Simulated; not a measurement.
## Electronic structure of HfTi in real space

The calculation's input:

```
crystal:
  lattice:
    - [3.0861482988, 0.0, 0.0]
    - [-1.5430741494, 2.6726828266, 0.0]
    - [0.0, 0.0, 4.82925934]
  atoms:
    - { symbol: Hf, position: [0.6666666667, 0.3333333333, 0.5], spin: 0.05 }
    - { symbol: Ti, position: [0.3333333333, 0.6666666667, 0.0], spin: 0.05 }
magnetization:
  spin_polarized: true
  magnetic_field: 1000
kpoints:
  mp_grid: { grid: [12, 12, 7] }
scf:
  occupations: { method: fermi_dirac, width: 0.05 }
  convergence: { dr2_threshold: 1.0e-10 }
  lower_state_search: "off"
hamiltonian:
  xc: r2scan
  pseudopotentials: { kind: paw }
output:
  forces: true
  stress: true
  eigenvalues: true
  write_density: true
  write_potential: true
  elf: true
  volumetric_format: npy
```

Launched as:

```sh
dft run input.yaml --threads 1 --pin off --max-ram 3072MiB --backend cpu --events-out ev --progress --plain --runs-dir out
```

Below, planes, directions and counts refer to the conventional cell (a = 3.09 Å, b = 3.09 Å, c = 4.83 Å, α = 90.00°, β = 90.00°, γ = 120.00°).

Space group P-6m2; a structure from a database of computed crystals, not necessarily the ambient phase; spin-polarised.

The calculation used an electronic-structure code, DFT, r2SCAN, PAW with the program's default frozen-core files, scalar-relativistic.

Core electrons are frozen (PAW), and the valence fields are smoothed inside the atomic spheres.

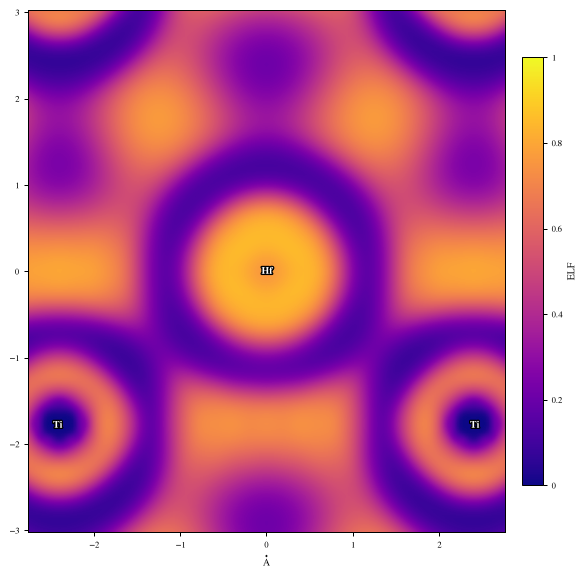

Figure 1. Electron localisation function on the (110) plane of the conventional cell.

What do the fields say about this system?

Answer. Atoms in the plane: Hf and Ti. Hf–Ti (3.00 Å): the ELF is about 0.20 at the midpoint (no localised pair shows between them). The ELF has a maximum of about 0.80 in the space between the atoms, on no atom or two-centre bond. The features right at Hf and Ti lie inside the PAW spheres, where the map follows smoothed inner orbitals and isn't to be read closely.

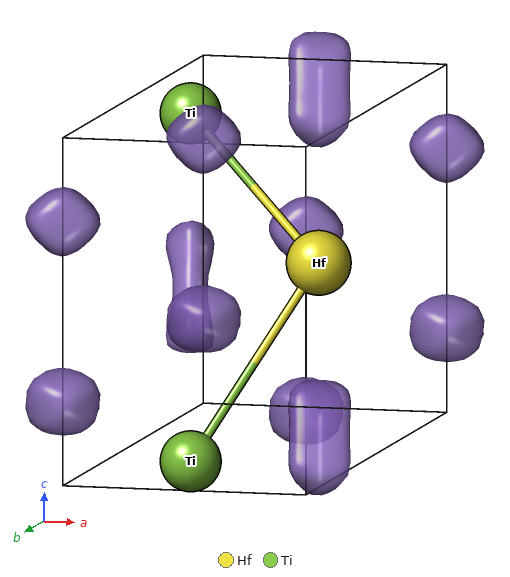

Figure 2. Isosurface of the ELF at 0.65 (purple), seen at an oblique angle. Core shells and regions of very low density are left out. Sticks mark near contacts.

Identify the bonds, lone pairs and shells in this picture.

Answer. The ELF exceeds this value in four pockets between the atoms, centred on no nucleus (multi-centre or interstitial), counted in one cell of 2 atoms. Any copies at cell faces, edges or corners count once. Profiles from the grid: Hf–Hf (3.09 Å): the ELF is about 0.25 at the midpoint; no shared electron pair shows on this line.

Does the calculation give a band gap?

Answer. It is metallic or semimetallic at this level of theory: no gap opens.

Run time: the run behind this (2 atoms in its input) took 67 s (wall time) on one thread of Arm Neoverse V2, with a peak memory of 0.55 GiB. The host was shared, so the time is rough. The program was a development build.
